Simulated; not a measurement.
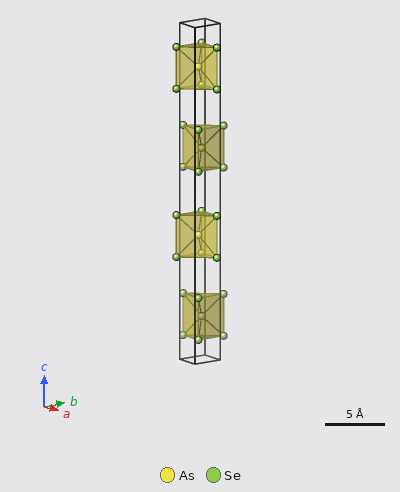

*The input geometry (polyhedral view of the cell of the calculation, seen slightly off an axis; polyhedra are completed across the faces of the cell).*

# Single-point calculation of AsSe₂

AsSe₂ (P6₃/mmc, 12 atoms in the cell), computed with DFT PBE, scalar-relativistic, plane waves, PAW, no spin polarisation.

The structure was made by a generator, so it may or may not be a known phase.

## Input file
```yaml
crystal:
  lattice:
    - [3.477929387, 0.0, 0.0]
    - [-1.7389646935, 3.0119752017, 0.0]
    - [0.0, 0.0, 28.8044372481]
  atoms:
    - { symbol: As, position: [0.3333333333, 0.6666666667, 0.125] }
    - { symbol: As, position: [0.3333333333, 0.6666666667, 0.625] }
    - { symbol: As, position: [0.6666666667, 0.3333333333, 0.375] }
    - { symbol: As, position: [0.6666666667, 0.3333333333, 0.875] }
    - { symbol: Se, position: [0.3333333333, 0.6666666667, 0.4372656671] }
    - { symbol: Se, position: [0.3333333333, 0.6666666667, 0.9372656671] }
    - { symbol: Se, position: [0.6666666667, 0.3333333333, 0.0627343329] }
    - { symbol: Se, position: [0.6666666667, 0.3333333333, 0.5627343329] }
    - { symbol: Se, position: [0.6666666667, 0.3333333333, 0.1872656671] }
    - { symbol: Se, position: [0.6666666667, 0.3333333333, 0.6872656671] }
    - { symbol: Se, position: [0.3333333333, 0.6666666667, 0.3127343329] }
    - { symbol: Se, position: [0.3333333333, 0.6666666667, 0.8127343329] }
basis:
  ecutwfc: 420
kpoints:
  mp_grid: { grid: [6, 6, 1] }
hamiltonian:
  xc: pbe
scf:
  occupations: { method: gaussian, width: 0.2 }
  lower_state_search: "off"
output:
  forces: true
  stress: true
  eigenvalues: true
```

Launched with:
```bash
dft run input.yaml --threads 1 --pin off --max-ram 2560MiB --backend cpu --events-out ev --progress --plain --runs-dir out
```

## What the program printed
```
Engine: dft, aarch64-unknown-linux-gnu
Pseudopotentials: kind: paw
Pseudopotential: As, paw, valence charge 15, recommended cutoff 420 eV (normal), As.paw
Pseudopotential: Se, paw, valence charge 16, recommended cutoff 420 eV (normal), Se.paw
Functional definition: PBE
  parameter kappa = 0.804
  parameter beta = 0.06672455060314922
  exchange = pbe_x(kappa = kappa, mu = beta*pi^2/3)
  correlation = pbe_c(beta = beta)
Crystal: 12 atoms, lattice volume = 301.739 Å³
Basis set: ecut = 420 eV, 5875 PW (Γ), exchange–correlation on 48×48×400 points (8 copies of the dense FFT grid, shifted against one another)
Bands: 113, of which v1, the nominal top of the filled ones, is band 94 counted from 1 (93 counted from 0)
Symmetry: 48 space group operations
Space group: P63/mmc (ITA 194), of the structure as read, at distance tolerance 6.7e-5 Å
k-points: 7 of 36
Non-local potential: As, projectors of the file, l = 0: 2, l = 1: 2, l = 2: 3, l = 3: 1
Non-local potential: Se, projectors of the file, l = 0: 2, l = 1: 2, l = 2: 3, l = 3: 1
PAW form: soft (Blöchl's): semilocal exchange-correlation on the pseudo side does not see the compensation charge
PAW one-centre angular grid: As, 590 points (default); XC on 64 Gauss nodes
PAW one-centre angular grid: Se, 590 points (default); XC on 64 Gauss nodes
Initial density: superposition of atomic densities (neutral atoms: chi_scale 0, normalization atom), corrected by the library's trained network
Initial wavefunctions: pseudopotential atomic-orbital guess
Functional: x = pbe(κ = 0.804, μ = 0.2195149727645171), c = pbe(β = 0.06672455060314922)
SCF iter   1: F=—  HF=-63174.978072 eV  |F-HF|=—  |Δ(HF+E_count)|=         —  Δρ=3.72e-3  dr2=9.68e-2  ethr=1.77e-3  ⟨swp⟩=6.0  Hψ=2781  notcnv=0  defer=2
preconditioner: auto → LDOS  [metal: Δε(μ)=0.130 eV  Ē_g=9.537 eV  σ=0.200 eV  W_gap=0.34  n_scr=100 (ndim 8)  ℏωp=17.6 eV  f_vac=0.124  D(μ)=4.59/eV (n_scr^D=14)  β→1.0]
SCF iter   2: F=—  HF=-63174.983771 eV  |F-HF|=—  |Δ(HF+E_count)|=   5.70e-3  Δρ=2.20e-3  dr2=7.84e-2  ethr=5.15e-5  ⟨swp⟩=2.0  Hψ=1066  notcnv=0  defer=3
SCF iter   3: F=—  HF=-63174.969964 eV  |F-HF|=—  |Δ(HF+E_count)|=   1.38e-2  Δρ=4.85e-4  dr2=1.44e-3  ethr=4.17e-5  ⟨swp⟩=2.0  Hψ=875  notcnv=0  defer=3
SCF iter   4: F=—  HF=-63174.969916 eV  |F-HF|=—  |Δ(HF+E_count)|=   4.79e-5  Δρ=1.01e-4  dr2=2.54e-5  ethr=7.64e-7  ⟨swp⟩=2.0  Hψ=1101  notcnv=0  defer=3
SCF iter   5: F=—  HF=-63174.969992 eV  |F-HF|=—  |Δ(HF+E_count)|=   7.56e-5  Δρ=2.09e-5  dr2=2.89e-6  ethr=1.35e-8  ⟨swp⟩=2.0  Hψ=1113  notcnv=0  defer=3
SCF iter   6: F=—  HF=-63174.969992 eV  |F-HF|=—  |Δ(HF+E_count)|=   2.20e-7  Δρ=7.42e-6  dr2=1.09e-7  ethr=1.54e-9  ⟨swp⟩=2.0  Hψ=1103  notcnv=0  defer=3
SCF iter   7: F=-63174.969992 eV  HF=-63174.969992 eV  |F-HF|=4.13e-9  |Δ(HF+E_count)|=   1.51e-7  Δρ=1.17e-6  dr2=5.31e-9  ethr=5.32e-11  ⟨swp⟩=9.3  Hψ=3607  notcnv=0
SCF 1 converged in 7 iterations: F = -63174.969992 eV  dr2 = 5.31e-9
  greatest PAW one-centre occupation: 1.000 electrons in one spin orbital (limit 2), on the Se atom at site 7 (counted from 0), in its partial waves of l = 2
```

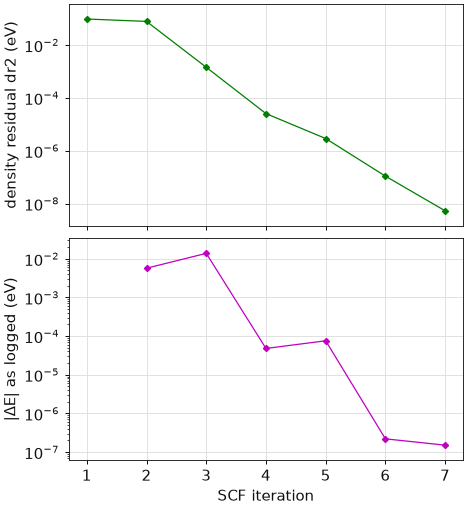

*Convergence of the self-consistent field: density residual dr2 and size of the energy change against the SCF iteration.*

The residual falls at every step.

```
SCF converged after 7 iterations
Free energy (F): -63174.969992 eV
Harris-Foulkes:  -63174.969992 eV  (|F-HF|=4.13e-9)
Internal energy: -63174.877968 eV  (E = F + TS)
E sigma→0 (E₀):  -63174.923980 eV
Entropy (-TS):   -0.092024 eV (-7.669 meV/atom)
Fermi energy:    7.800915 eV
--- Per-component energies (eV) ---
  E_band       = -4207.828694
  E_kinetic    = 1343.022440
  E_local      = -29517.729718  (includes V_loc(G=0)·N_el)
  E_nonlocal   = -7441.200749
  E_hartree    = 14912.679480
  E_xc         = -1143.760462
  E_vxc        = -1092.968255  (∫ρ·V_xc dr)
  E_paw        = -22632.085049  (= ΣΔE_a)
  E_vpaw       = 2675.693296  (= ΣTr[D̂ρ^β])
  E_aug_tail   = -0.004866  (compensation charges beyond the density's cutoff)
  E_ewald      = -18695.799044
  E_smearing   = -0.092024  (= −TS)
  E_closure    = 0.000000  (closes the sum)
  Σ components = -63174.969992   (vs F -63174.969992, Δ=0.00e0)
--- Forces (eV/Å), atoms counted from 1 ---
  atom   1  As     0.00000000     0.00000000     0.00000000
  atom   2  As    -0.00000000     0.00000000     0.00000000
  atom   3  As    -0.00000000    -0.00000000    -0.00000000
  atom   4  As    -0.00000000    -0.00000000    -0.00000000
  atom   5  Se    -0.00000000    -0.00000000    -0.14009232
  atom   6  Se    -0.00000000    -0.00000000    -0.14009232
  atom   7  Se     0.00000000     0.00000000     0.14009232
  atom   8  Se     0.00000000     0.00000000     0.14009232
  atom   9  Se     0.00000000     0.00000000    -0.14009232
  atom  10  Se     0.00000000     0.00000000    -0.14009232
  atom  11  Se    -0.00000000    -0.00000000     0.14009232
  atom  12  Se    -0.00000000     0.00000000     0.14009232
  max |Σ_I F_I| component: 1.50e-17 eV/Å
--- Stress (GPa, compression-positive) ---
        0.193291      -0.000000       0.000000
       -0.000000       0.193291      -0.000000
        0.000000      -0.000000      -1.071323
  P = ⅓ Tr σ = -0.2282 GPa (-2.282 kbar)
--- Band table (eV; the first three rows and the last of 7) ---
  k-point 0: bands = ["-39.8696", "-39.8696", "-39.8696", "-39.8696", "-39.8696", "-39.8696", "-39.8696", "-39.8696", "-39.8696", "-39.8696", "-39.8696", "-39.8696", "-39.8696", "-39.8696", "-39.8696", "-39.8696", "-39.8572", "-39.8572", "-39.8572", "-39.8572", "-39.8572", "-39.8572", "-39.8572", "-39.8572", "-39.8570", "-39.8570", "-39.8570", "-39.8570", "-39.8570", "-39.8570", "-39.8570", "-39.8570", "-39.8544", "-39.8544", "-39.8544", "-39.8544", "-39.8537", "-39.8537", "-39.8537", "-39.8536", "-28.5858", "-28.5858", "-28.5858", "-28.5858", "-28.5778", "-28.5778", "-28.5778", "-28.5778", "-28.5778", "-28.5778", "-28.5777", "-28.5777", "-28.5775", "-28.5775", "-28.5775", "-28.5775", "-28.5775", "-28.5775", "-28.5775", "-28.5775", "-7.4260", "-7.4034", "-7.4034", "-7.3797", "-5.7170", "-5.6494", "-5.6494", "-5.5809", "-1.7083", "-1.5679", "-1.5679", "-1.4222", "4.0175", "4.4454", "4.4454", "5.0371", "6.8131", "7.1179", "7.1179", "7.1324", "7.1324", "7.1324", "7.1324", "7.1475", "7.1475", "7.5193", "7.5193", "8.1179", "8.3653", "8.3653", "8.3952", "8.3952", "8.3952", "8.3952", "8.4248", "8.4248", "10.2464", "10.2464", "10.2534", "10.2534", "10.2534", "10.2534", "10.2601", "10.2601", "10.6448", "11.0600", "11.0600", "11.4839", "13.5156", "13.9770", "13.9770", "14.3097", "15.9311"]
  k-point 1: bands = ["-39.8696", "-39.8696", "-39.8696", "-39.8696", "-39.8696", "-39.8696", "-39.8696", "-39.8696", "-39.8691", "-39.8691", "-39.8691", "-39.8691", "-39.8691", "-39.8691", "-39.8691", "-39.8691", "-39.8574", "-39.8574", "-39.8574", "-39.8574", "-39.8573", "-39.8572", "-39.8572", "-39.8572", "-39.8572", "-39.8572", "-39.8572", "-39.8572", "-39.8571", "-39.8571", "-39.8571", "-39.8570", "-39.8542", "-39.8542", "-39.8542", "-39.8541", "-39.8534", "-39.8534", "-39.8534", "-39.8534", "-28.5850", "-28.5850", "-28.5850", "-28.5850", "-28.5786", "-28.5786", "-28.5786", "-28.5786", "-28.5780", "-28.5779", "-28.5779", "-28.5779", "-28.5776", "-28.5776", "-28.5776", "-28.5776", "-28.5759", "-28.5759", "-28.5759", "-28.5759", "-7.0649", "-7.0424", "-7.0424", "-7.0187", "-5.4392", "-5.3751", "-5.3751", "-5.3102", "-1.6521", "-1.5423", "-1.5423", "-1.4309", "4.2732", "4.4156", "4.4156", "4.5695", "4.9299", "4.9360", "4.9545", "4.9545", "6.4370", "6.4495", "6.4546", "6.4546", "6.4730", "6.5930", "6.5930", "6.9042", "7.9142", "7.9875", "8.0341", "8.0341", "8.0808", "8.1734", "8.1734", "8.2682", "9.5721", "9.8527", "9.8527", "10.1901", "10.6685", "10.7055", "10.7055", "10.7414", "11.6139", "11.7631", "11.7631", "11.8969", "13.9638", "14.4274", "14.4274", "15.1428", "15.6332"]
  k-point 2: bands = ["-39.8696", "-39.8696", "-39.8696", "-39.8696", "-39.8696", "-39.8696", "-39.8696", "-39.8696", "-39.8682", "-39.8682", "-39.8682", "-39.8682", "-39.8682", "-39.8682", "-39.8682", "-39.8682", "-39.8577", "-39.8577", "-39.8577", "-39.8577", "-39.8575", "-39.8575", "-39.8575", "-39.8575", "-39.8573", "-39.8573", "-39.8573", "-39.8573", "-39.8572", "-39.8572", "-39.8572", "-39.8571", "-39.8537", "-39.8536", "-39.8536", "-39.8536", "-39.8529", "-39.8529", "-39.8529", "-39.8529", "-28.5839", "-28.5839", "-28.5839", "-28.5839", "-28.5803", "-28.5803", "-28.5803", "-28.5803", "-28.5783", "-28.5783", "-28.5783", "-28.5783", "-28.5771", "-28.5771", "-28.5771", "-28.5771", "-28.5725", "-28.5725", "-28.5725", "-28.5725", "-6.0768", "-6.0553", "-6.0553", "-6.0325", "-4.7613", "-4.7113", "-4.7113", "-4.6618", "-1.9826", "-1.9561", "-1.9561", "-1.9307", "2.8159", "2.9728", "2.9728", "3.1676", "3.4503", "3.5116", "3.5116", "3.5761", "5.5368", "5.5561", "5.5561", "5.5762", "5.6077", "6.0695", "6.0695", "6.5472", "6.6394", "6.7624", "6.7624", "6.9126", "7.3765", "7.4365", "7.4365", "7.4976", "9.2349", "9.6221", "9.6221", "9.9410", "10.6629", "10.8264", "10.8430", "10.8430", "10.9149", "10.9149", "11.0028", "11.0201", "13.2858", "13.7535", "13.7535", "14.5307", "15.0552"]
  k-point 6: bands = ["-39.8686", "-39.8686", "-39.8686", "-39.8686", "-39.8685", "-39.8685", "-39.8685", "-39.8685", "-39.8685", "-39.8685", "-39.8685", "-39.8685", "-39.8684", "-39.8684", "-39.8684", "-39.8684", "-39.8577", "-39.8577", "-39.8577", "-39.8577", "-39.8577", "-39.8577", "-39.8577", "-39.8576", "-39.8575", "-39.8575", "-39.8575", "-39.8575", "-39.8575", "-39.8575", "-39.8575", "-39.8575", "-39.8533", "-39.8533", "-39.8533", "-39.8533", "-39.8525", "-39.8525", "-39.8525", "-39.8525", "-28.5819", "-28.5819", "-28.5819", "-28.5819", "-28.5805", "-28.5805", "-28.5805", "-28.5805", "-28.5797", "-28.5797", "-28.5797", "-28.5797", "-28.5744", "-28.5744", "-28.5744", "-28.5744", "-28.5736", "-28.5736", "-28.5736", "-28.5736", "-4.6873", "-4.6873", "-4.6873", "-4.6873", "-4.0805", "-4.0805", "-4.0804", "-4.0804", "-2.9430", "-2.9430", "-2.9429", "-2.9429", "2.4446", "2.4696", "2.4696", "2.4959", "2.9592", "2.9592", "2.9746", "2.9746", "3.5404", "3.5404", "3.5680", "3.5680", "4.6644", "4.7653", "4.7653", "4.8715", "6.4880", "6.4880", "6.7154", "6.7154", "6.9180", "6.9180", "7.1718", "7.1718", "8.3477", "8.5727", "8.5727", "8.8079", "10.9991", "10.9991", "11.2508", "11.2508", "11.8106", "11.8106", "12.0480", "12.0480", "14.6618", "15.3785", "15.3785", "16.6774", "16.9557"]
```

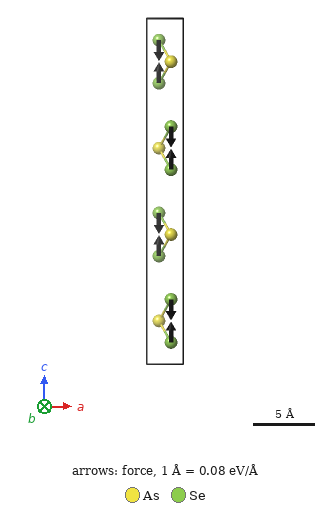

*Forces on the atoms as black arrows (ball-and-stick view of the cell of the calculation, along the b axis).*

The largest act on all 8 Se atoms (0.14 eV/Å). Atoms are counted from 1 in the order of the input and aren't labelled in the picture. The geometry is not a stationary point of this energy.

## Key numbers

| quantity | value |
| --- | --- |
| outcome | converged |
| space group (tolerance 0.01 Å) | P6₃/mmc (194) |
| electrons treated | 188 |
| free energy | −63174.9700 eV |
| Fermi energy | 7.801 eV |
| gap on the k-point mesh | none (metallic) |
| pressure | −0.23 GPa |
| largest force (length of the vector) | 0.140 eV/Å |
| hardware | 1 thread of Arm Neoverse V2, 24 GiB of memory available, shared host |
| wall time | 9.9 s |
| peak memory | 0.64 GiB |
